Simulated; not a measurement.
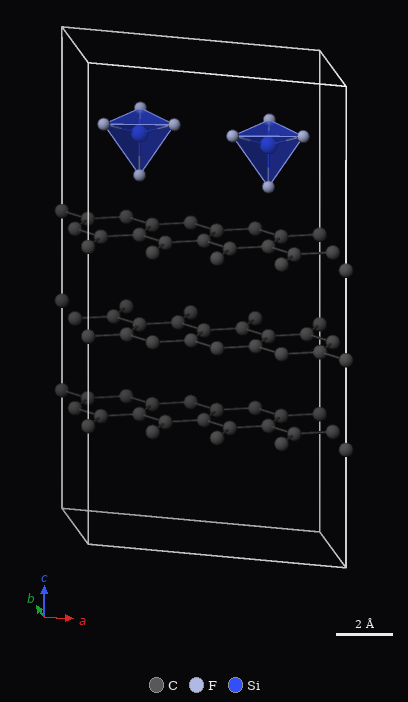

**Figure 1.** The starting structure (polyhedral view of the 2 × 1 repeat of the cell, with the vacuum cut short, seen slightly off an axis; polyhedra are completed across the faces of the cell). An atom can appear more than once, as a periodic image.

Geometry relaxation of SiC24F4 (part 1 of 3)

The run: geometry relaxation of SiC24F4 (slab, 29 atoms in the cell). Method and program: DFT PBE+D3(BJ), scalar-relativistic, plane waves, PAW, no spin polarisation.

The structure derives from an entry of the Crystallography Open Database. The input holds or restrains some coordinates. Forces given for the steps count only the free coordinates. It belongs to a series of runs on one base structure; here: SiF4 put at a top C site.

## Log
```
Engine: dft, x86_64-unknown-linux-gnu
Pseudopotentials: kind: paw
Pseudopotential: C, paw, valence charge 4, recommended cutoff 420 eV (normal), C.paw
Pseudopotential: F, paw, valence charge 7, recommended cutoff 420 eV (normal), F.paw
Pseudopotential: Si, paw, valence charge 4, recommended cutoff 420 eV (normal), Si.paw
Functional definition: PBE
  parameter kappa = 0.804
  parameter beta = 0.06672455060314922
  exchange = pbe_x(kappa = kappa, mu = beta*pi^2/3)
  correlation = pbe_c(beta = beta)
Crystal: 29 atoms, lattice volume = 586.099 Å³
Basis set: ecut = 420 eV, 11499 PW (Γ), exchange–correlation on 72×72×384 points (8 copies of the dense FFT grid, shifted against one another)
Bands: 93, of which v1, the nominal top of the filled ones, is band 64 counted from 1 (63 counted from 0)
Symmetry: 3 space group operations
Space group: P3 (ITA 143), of the structure as read, at distance tolerance 8.4e-5 Å
k-points: 8 of 36 (time reversal used)
Non-local potential: C, projectors of the file, l = 0: 2, l = 1: 2, l = 2: 1
Non-local potential: F, projectors of the file, l = 0: 2, l = 1: 2, l = 2: 1
Non-local potential: Si, projectors of the file, l = 0: 2, l = 1: 2, l = 2: 2
PAW form: soft (Blöchl's): semilocal exchange-correlation on the pseudo side does not see the compensation charge
PAW one-centre angular grid: C, 110 points (default); XC on 64 Gauss nodes
PAW one-centre angular grid: F, 110 points (default); XC on 64 Gauss nodes
PAW one-centre angular grid: Si, 110 points (default); XC on 64 Gauss nodes
Initial density: superposition of atomic densities (neutral atoms: chi_scale 0, normalization atom), corrected by the library's trained network
Initial wavefunctions: pseudopotential atomic-orbital guess
Functional: x = pbe(κ = 0.804, μ = 0.2195149727645171), c = pbe(β = 0.06672455060314922)
SCF iter   1: F=—  HF=-9899.100345 eV  |F-HF|=—  |Δ(HF+E_count)|=         —  Δρ=2.60e-3  dr2=1.64e-1  ethr=1.77e-3  p=-0.108 e·Å  D=-3.34e-2 V/Å  ΔV_dip=0.93 eV  dr2_dipole=5.19e-2  V_vac-E_F(+/−)=5.41/4.48 eV  ⟨swp⟩=9.0  Hψ=3955  notcnv=0  defer=97
efield: sawtooth ramp at fractional position 0.9843 (placed from the atoms, in the widest stretch of the axis that holds none; the zero of the levels goes with the place), width 0.0400; the density the first Hamiltonian is built on has a dipole p = -0.108 e·Å; the dipole correction subtracts the counter field D = -3.34e-2 V/Å, which shifts the + side's vacuum level by +0.93 eV against the − side's; the planar-averaged density in the ramp window peaks in size at 1.9e-5 e/Å³
preconditioner: auto → LDOS  [metal: Δε(μ)=0.085 eV  Ē_g=14.699 eV  σ=0.100 eV  W_gap=0.45  n_scr=96 (ndim 8)  ℏωp=16.8 eV  f_vac=0.526  D(μ)=1.70/eV (n_scr^D=6)  β→1.0]
SCF iter   2: F=—  HF=-9899.081226 eV  |F-HF|=—  |Δ(HF+E_count)|=   1.91e-2  Δρ=2.65e-3  dr2=9.78e-2  ethr=1.28e-4  p=0.094 e·Å  D=2.89e-2 V/Å  ΔV_dip=-0.81 eV  dr2_dipole=1.23e-2  V_vac-E_F(+/−)=3.40/4.21 eV  ⟨swp⟩=2.9  Hψ=1434  notcnv=0  defer=178
SCF iter   3: F=—  HF=-9899.056965 eV  |F-HF|=—  |Δ(HF+E_count)|=   2.43e-2  Δρ=8.26e-4  dr2=3.82e-3  ethr=7.64e-5  p=0.024 e·Å  D=7.36e-3 V/Å  ΔV_dip=-0.20 eV  dr2_dipole=1.39e-4  V_vac-E_F(+/−)=4.08/4.29 eV  ⟨swp⟩=2.4  Hψ=1414  notcnv=0  defer=161
SCF iter   4: F=—  HF=-9899.056231 eV  |F-HF|=—  |Δ(HF+E_count)|=   7.34e-4  Δρ=3.64e-4  dr2=5.15e-4  ethr=2.99e-6  p=0.024 e·Å  D=7.34e-3 V/Å  ΔV_dip=-0.20 eV  dr2_dipole=1.17e-5  V_vac-E_F(+/−)=4.07/4.28 eV  ⟨swp⟩=2.0  Hψ=1159  notcnv=0  defer=161
iter 5 did not close the SCF: its close was put off for the readings that it lacked (scf_convergence_deferred on its scf_iter line)
SCF iter   5: F=-9899.056156 eV  HF=-9899.056143 eV  |F-HF|=1.34e-5  |Δ(HF+E_count)|=   8.77e-5  Δρ=5.17e-5  dr2=1.49e-5  ethr=4.03e-7  p=0.026 e·Å  D=8.11e-3 V/Å  ΔV_dip=-0.23 eV  dr2_dipole=1.97e-7  V_vac-E_F(+/−)=4.05/4.28 eV  ⟨swp⟩=2.0  Hψ=996  notcnv=0  defer=161
SCF iter   6: F=-9899.056162 eV  HF=-9899.056161 eV  |F-HF|=1.54e-6  |Δ(HF+E_count)|=   1.75e-5  Δρ=2.59e-5  dr2=2.77e-6  ethr=1.17e-8  p=0.026 e·Å  D=8.06e-3 V/Å  ΔV_dip=-0.22 eV  dr2_dipole=4.48e-8  V_vac-E_F(+/−)=4.05/4.28 eV  ⟨swp⟩=24.5  Hψ=6214  notcnv=0
SCF 1 converged in 6 iterations: F = -9899.056162 eV  dr2 = 2.77e-6
  greatest PAW one-centre occupation: 0.936 electrons in one spin orbital (limit 2), on the F atom at site 24 (counted from 0), in its partial waves of l = 0
relax step   1: F+E_penalty+E_count = -9899.05616205 eV  Δ(F+E_penalty+E_count) = +0.000e0 eV  max|allowed force component| = 1.477e0 eV/Å  Δτ_max = 0.0000 Å  (6 SCF iters, dr2 threshold 2.25e-5 eV, accepted)
Initial density: handed on by an earlier stage of this run
Initial wavefunctions: those handed on with the density
iter 1 solved again at ethr=9.21e-4 eV; its pass at ethr=3.10e-3 eV (dr2=1.18e0 eV) is discarded
SCF iter   1: F=—  HF=-9899.750286 eV  |F-HF|=—  |Δ(HF+E_count)|=         —  Δρ=1.86e-2  dr2=1.18e0  ethr=9.21e-4  p=0.026 e·Å  D=8.06e-3 V/Å  ΔV_dip=-0.22 eV  dr2_dipole=4.13e-3  V_vac-E_F(+/−)=4.07/4.29 eV  ⟨swp⟩=1.0  Hψ=3460  notcnv=0  defer=138
efield: sawtooth ramp at fractional position 0.9843 (handed on by an earlier solve), width 0.0400; the density the first Hamiltonian is built on has a dipole p = 0.026 e·Å; the dipole correction subtracts the counter field D = 8.06e-3 V/Å, which shifts the + side's vacuum level by -0.22 eV against the − side's; the planar-averaged density in the ramp window peaks in size at 1.5e-6 e/Å³
preconditioner: auto → LDOS  [metal: Δε(μ)=0.008 eV  Ē_g=14.547 eV  σ=0.100 eV  W_gap=0.05  n_scr=96 (ndim 8)  ℏωp=16.8 eV  f_vac=0.528  D(μ)=2.46/eV (n_scr^D=6)  β→1.0]
SCF iter   2: F=—  HF=-9899.700742 eV  |F-HF|=—  |Δ(HF+E_count)|=   4.95e-2  Δρ=8.60e-3  dr2=8.18e-1  ethr=9.21e-4  p=0.039 e·Å  D=1.20e-2 V/Å  ΔV_dip=-0.33 eV  dr2_dipole=1.16e-2  V_vac-E_F(+/−)=3.93/4.26 eV  ⟨swp⟩=3.1  Hψ=1213  notcnv=0  defer=138
SCF iter   3: F=—  HF=-9899.454862 eV  |F-HF|=—  |Δ(HF+E_count)|=   2.46e-1  Δρ=2.25e-3  dr2=2.10e-2  ethr=6.39e-4  p=0.014 e·Å  D=4.26e-3 V/Å  ΔV_dip=-0.12 eV  dr2_dipole=3.80e-4  V_vac-E_F(+/−)=4.16/4.28 eV  ⟨swp⟩=2.0  Hψ=1255  notcnv=0  defer=181
SCF iter   4: F=—  HF=-9899.451860 eV  |F-HF|=—  |Δ(HF+E_count)|=   3.00e-3  Δρ=1.35e-3  dr2=6.93e-3  ethr=1.64e-5  p=0.025 e·Å  D=7.78e-3 V/Å  ΔV_dip=-0.22 eV  dr2_dipole=1.07e-5  V_vac-E_F(+/−)=4.06/4.28 eV  ⟨swp⟩=2.1  Hψ=1108  notcnv=0  defer=181
SCF iter   5: F=—  HF=-9899.449926 eV  |F-HF|=—  |Δ(HF+E_count)|=   1.93e-3  Δρ=1.61e-4  dr2=1.34e-4  ethr=5.41e-6  p=0.021 e·Å  D=6.54e-3 V/Å  ΔV_dip=-0.18 eV  dr2_dipole=1.45e-5  V_vac-E_F(+/−)=4.10/4.28 eV  ⟨swp⟩=2.0  Hψ=1104  notcnv=0  defer=175
SCF iter   6: F=-9899.449939 eV  HF=-9899.449952 eV  |F-HF|=1.26e-5  |Δ(HF+E_count)|=   2.59e-5  Δρ=7.51e-5  dr2=3.06e-5  ethr=7.81e-8  p=0.021 e·Å  D=6.48e-3 V/Å  ΔV_dip=-0.18 eV  dr2_dipole=1.29e-6  V_vac-E_F(+/−)=4.10/4.28 eV  ⟨swp⟩=15.8  Hψ=4898  notcnv=0
SCF 2 converged in 6 iterations: F = -9899.449939 eV  dr2 = 3.06e-5
[... from here on the iterations of each SCF are left out, up to the last one ...]
relax step   2: F+E_penalty+E_count = -9899.44993918 eV  Δ(F+E_penalty+E_count) = -3.938e-1 eV  max|allowed force component| = 3.988e-1 eV/Å  Δτ_max = 0.1956 Å  (6 SCF iters, dr2 threshold 1.00e-4 eV, accepted)
efield: sawtooth ramp at fractional position 0.9843 (handed on by an earlier solve), width 0.0400; the density the first Hamiltonian is built on has a dipole p = 0.021 e·Å; the dipole correction subtracts the counter field D = 6.48e-3 V/Å, which shifts the + side's vacuum level by -0.18 eV against the − side's; the planar-averaged density in the ramp window peaks in size at 2.2e-6 e/Å³
preconditioner: auto → LDOS  [metal: Δε(μ)=0.010 eV  Ē_g=14.530 eV  σ=0.100 eV  W_gap=0.06  n_scr=96 (ndim 8)  ℏωp=16.8 eV  f_vac=0.525  D(μ)=2.48/eV (n_scr^D=6)  β→1.0]
SCF 3 converged in 7 iterations: F = -9899.571673 eV  dr2 = 7.05e-7
relax step   3: F+E_penalty+E_count = -9899.57167272 eV  Δ(F+E_penalty+E_count) = -1.217e-1 eV  max|allowed force component| = 5.023e-1 eV/Å  Δτ_max = 0.1949 Å  (7 SCF iters, dr2 threshold 9.94e-6 eV, accepted)
efield: sawtooth ramp at fractional position 0.9843 (handed on by an earlier solve), width 0.0400; the density the first Hamiltonian is built on has a dipole p = 0.024 e·Å; the dipole correction subtracts the counter field D = 7.54e-3 V/Å, which shifts the + side's vacuum level by -0.21 eV against the − side's; the planar-averaged density in the ramp window peaks in size at 1.4e-6 e/Å³
preconditioner: auto → LDOS  [metal: Δε(μ)=0.009 eV  Ē_g=14.553 eV  σ=0.100 eV  W_gap=0.05  n_scr=96 (ndim 8)  ℏωp=16.8 eV  f_vac=0.523  D(μ)=2.49/eV (n_scr^D=6)  β→1.0]
SCF 4 converged in 6 iterations: F = -9899.598754 eV  dr2 = 1.54e-6
relax step   4: F+E_penalty+E_count = -9899.59875433 eV  Δ(F+E_penalty+E_count) = -2.708e-2 eV  max|allowed force component| = 8.245e-1 eV/Å  Δτ_max = 0.2000 Å  (6 SCF iters, dr2 threshold 1.84e-5 eV, accepted)
efield: sawtooth ramp at fractional position 0.9843 (handed on by an earlier solve), width 0.0400; the density the first Hamiltonian is built on has a dipole p = 0.036 e·Å; the dipole correction subtracts the counter field D = 1.12e-2 V/Å, which shifts the + side's vacuum level by -0.31 eV against the − side's; the planar-averaged density in the ramp window peaks in size at 1.4e-6 e/Å³
preconditioner: auto → LDOS  [metal: Δε(μ)=0.005 eV  Ē_g=14.514 eV  σ=0.100 eV  W_gap=0.03  n_scr=96 (ndim 8)  ℏωp=16.8 eV  f_vac=0.520  D(μ)=2.50/eV (n_scr^D=6)  β→1.0]
SCF 5 converged in 6 iterations: F = -9899.630492 eV  dr2 = 8.89e-6
relax step   5: F+E_penalty+E_count = -9899.63049216 eV  Δ(F+E_penalty+E_count) = -3.174e-2 eV  max|allowed force component| = 1.113e-1 eV/Å  Δτ_max = 0.1411 Å  (6 SCF iters, dr2 threshold 1.00e-4 eV, accepted)
efield: sawtooth ramp at fractional position 0.9843 (handed on by an earlier solve), width 0.0400; the density the first Hamiltonian is built on has a dipole p = 0.030 e·Å; the dipole correction subtracts the counter field D = 9.34e-3 V/Å, which shifts the + side's vacuum level by -0.26 eV against the − side's; the planar-averaged density in the ramp window peaks in size at 8.0e-7 e/Å³
preconditioner: auto → LDOS  [metal: Δε(μ)=0.006 eV  Ē_g=14.519 eV  σ=0.100 eV  W_gap=0.04  n_scr=96 (ndim 8)  ℏωp=16.8 eV  f_vac=0.519  D(μ)=2.49/eV (n_scr^D=6)  β→1.0]
SCF 6 converged in 8 iterations: F = -9899.634746 eV  dr2 = 7.52e-9
relax step   6: F+E_penalty+E_count = -9899.63474562 eV  Δ(F+E_penalty+E_count) = -4.253e-3 eV  max|allowed force component| = 5.121e-2 eV/Å  Δτ_max = 0.0632 Å  (8 SCF iters, accepted)
efield: sawtooth ramp at fractional position 0.9843 (handed on by an earlier solve), width 0.0400; the density the first Hamiltonian is built on has a dipole p = 0.025 e·Å; the dipole correction subtracts the counter field D = 7.57e-3 V/Å, which shifts the + side's vacuum level by -0.21 eV against the − side's; the planar-averaged density in the ramp window peaks in size at 1.3e-6 e/Å³
preconditioner: auto → LDOS  [metal: Δε(μ)=0.007 eV  Ē_g=14.513 eV  σ=0.100 eV  W_gap=0.04  n_scr=96 (ndim 8)  ℏωp=16.8 eV  f_vac=0.515  D(μ)=2.49/eV (n_scr^D=6)  β→1.0]
SCF 7 converged in 8 iterations: F = -9899.637780 eV  dr2 = 6.43e-8
relax step   7: F+E_penalty+E_count = -9899.63777989 eV  Δ(F+E_penalty+E_count) = -3.034e-3 eV  max|allowed force component| = 2.203e-1 eV/Å  Δτ_max = 0.1801 Å  (8 SCF iters, accepted)
efield: sawtooth ramp at fractional position 0.9843 (handed on by an earlier solve), width 0.0400; the density the first Hamiltonian is built on has a dipole p = 0.017 e·Å; the dipole correction subtracts the counter field D = 5.29e-3 V/Å, which shifts the + side's vacuum level by -0.15 eV against the − side's; the planar-averaged density in the ramp window peaks in size at 1.7e-7 e/Å³
preconditioner: auto → LDOS  [metal: Δε(μ)=0.009 eV  Ē_g=14.534 eV  σ=0.100 eV  W_gap=0.05  n_scr=96 (ndim 8)  ℏωp=16.8 eV  f_vac=0.517  D(μ)=2.49/eV (n_scr^D=6)  β→1.0]
SCF 8 converged in 6 iterations: F = -9899.638572 eV  dr2 = 3.06e-7
relax step   8: F+E_penalty+E_count = -9899.63857168 eV  Δ(F+E_penalty+E_count) = -7.918e-4 eV  max|allowed force component| = 6.506e-2 eV/Å  Δτ_max = 0.0297 Å  (6 SCF iters, dr2 threshold 1.03e-5 eV, accepted)
SCF iter   1: F=—  HF=-9899.642125 eV  |F-HF|=—  |Δ(HF+E_count)|=         —  Δρ=1.48e-3  dr2=1.05e-2  ethr=9.04e-5  p=0.021 e·Å  D=6.59e-3 V/Å  ΔV_dip=-0.18 eV  dr2_dipole=3.39e-5  V_vac-E_F(+/−)=4.09/4.28 eV  ⟨swp⟩=2.0  Hψ=1437  notcnv=0  defer=178
efield: sawtooth ramp at fractional position 0.9843 (handed on by an earlier solve), width 0.0400; the density the first Hamiltonian is built on has a dipole p = 0.021 e·Å; the dipole correction subtracts the counter field D = 6.59e-3 V/Å, which shifts the + side's vacuum level by -0.18 eV against the − side's; the planar-averaged density in the ramp window peaks in size at 4.3e-7 e/Å³
preconditioner: auto → LDOS  [metal: Δε(μ)=0.007 eV  Ē_g=14.532 eV  σ=0.100 eV  W_gap=0.04  n_scr=96 (ndim 8)  ℏωp=16.8 eV  f_vac=0.517  D(μ)=2.50/eV (n_scr^D=6)  β→1.0]
SCF iter   2: F=—  HF=-9899.641564 eV  |F-HF|=—  |Δ(HF+E_count)|=   5.60e-4  Δρ=7.40e-4  dr2=9.34e-3  ethr=8.24e-6  p=0.025 e·Å  D=7.85e-3 V/Å  ΔV_dip=-0.22 eV  dr2_dipole=1.68e-5  V_vac-E_F(+/−)=4.06/4.28 eV  ⟨swp⟩=2.0  Hψ=1242  notcnv=0  defer=180
SCF iter   3: F=—  HF=-9899.639110 eV  |F-HF|=—  |Δ(HF+E_count)|=   2.45e-3  Δρ=1.25e-4  dr2=4.81e-5  ethr=7.30e-6  p=0.025 e·Å  D=7.81e-3 V/Å  ΔV_dip=-0.22 eV  dr2_dipole=6.83e-10  V_vac-E_F(+/−)=4.06/4.28 eV  ⟨swp⟩=2.0  Hψ=895  notcnv=0  defer=180
SCF iter   4: F=—  HF=-9899.639077 eV  |F-HF|=—  |Δ(HF+E_count)|=   3.31e-5  Δρ=1.17e-4  dr2=5.13e-5  ethr=3.76e-8  p=0.026 e·Å  D=7.95e-3 V/Å  ΔV_dip=-0.22 eV  dr2_dipole=2.23e-7  V_vac-E_F(+/−)=4.05/4.28 eV  ⟨swp⟩=2.9  Hψ=1161  notcnv=0  defer=180
SCF iter   5: F=—  HF=-9899.639063 eV  |F-HF|=—  |Δ(HF+E_count)|=   1.41e-5  Δρ=1.08e-5  dr2=5.61e-7  ethr=3.76e-8  p=0.025 e·Å  D=7.80e-3 V/Å  ΔV_dip=-0.22 eV  dr2_dipole=2.68e-8  V_vac-E_F(+/−)=4.06/4.28 eV  ⟨swp⟩=2.0  Hψ=943  notcnv=0  defer=180
SCF iter   6: F=-9899.639063 eV  HF=-9899.639063 eV  |F-HF|=1.77e-7  |Δ(HF+E_count)|=   4.56e-7  Δρ=2.79e-6  dr2=3.13e-8  ethr=7.81e-11  p=0.025 e·Å  D=7.84e-3 V/Å  ΔV_dip=-0.22 eV  dr2_dipole=3.54e-10  V_vac-E_F(+/−)=4.06/4.28 eV  ⟨swp⟩=15.5  Hψ=4346  notcnv=0
SCF 9 converged in 6 iterations: F = -9899.639063 eV  dr2 = 3.13e-8
relax step   9: F+E_penalty+E_count = -9899.63906320 eV  Δ(F+E_penalty+E_count) = -4.915e-4 eV  max|allowed force component| = 4.239e-3 eV/Å  Δτ_max = 0.0085 Å  (6 SCF iters, accepted)
```

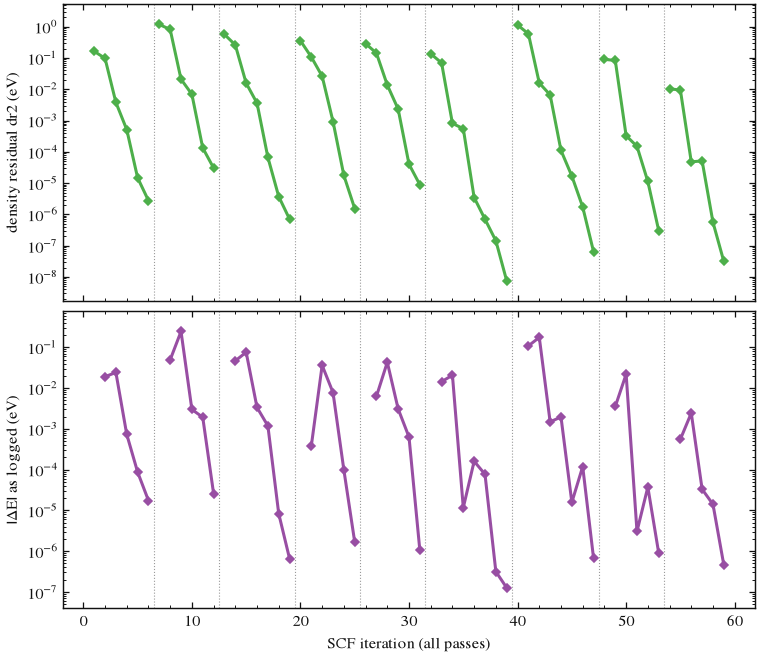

**Figure 2.** Convergence of the self-consistent field: density residual dr2 and size of the energy change against the SCF iteration. The dotted lines part the SCF passes of the relaxation: geometry steps, rejected trials and re-solves on a re-selected basis. The 9 passes take 6 to 8 iterations each, 59 in all.

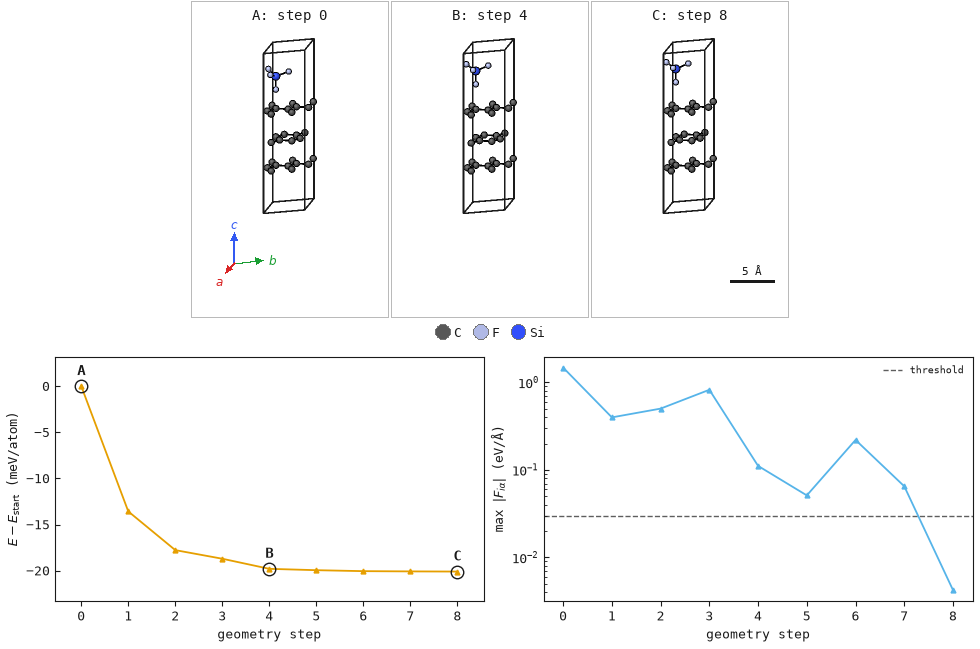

**Figure 3.** Frames of the restrained relaxation (ball-and-stick view of the cell of the calculation, with the vacuum cut short (origin shifted), seen slightly off an axis) above the curves, on which the letters mark them (the first geometry is step 0 here and step 1 in the log).

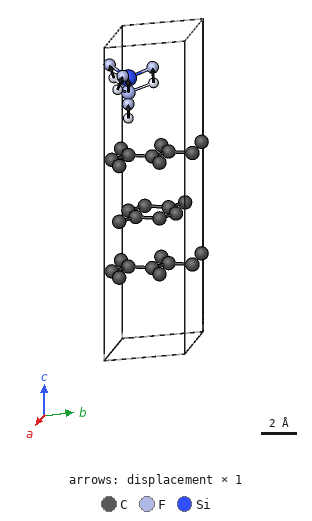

**Figure 4.** Start (faint) and end (solid) with the displacements as black arrows, at true length (ball-and-stick view of the cell of the calculation, with the vacuum cut short (origin shifted), seen slightly off an axis). The largest moves, 0.92 Å, are those of F27, F28 and F29. By element the largest moves are F 0.92 Å, Si 0.87 Å, C 0.02 Å. The cell stays as it was. Distances before and after: F25–Si26 1.570 → 1.577 Å, Si26–F27 1.570 → 1.575 Å. The energy falls by 20.1 meV per atom in 8 geometry steps. The largest force component goes from 1.5 to 0.0042 eV/Å. (Atoms are counted from 1 in the order of the input.)

A run of the PBE+D3(BJ) relaxation behind this (29 atoms in its input) took 3.2 min (wall time) on 4 threads of Intel Xeon Platinum 8259CL (Skylake/Cascade Lake), with a peak memory of 1.6 GiB. The command was `dft run input.yaml --threads 4 --pin off --max-ram 10240MiB --backend cpu --events-out ev --progress --plain --runs-dir out`. The host was shared, so the time is rough. The program was a development build.
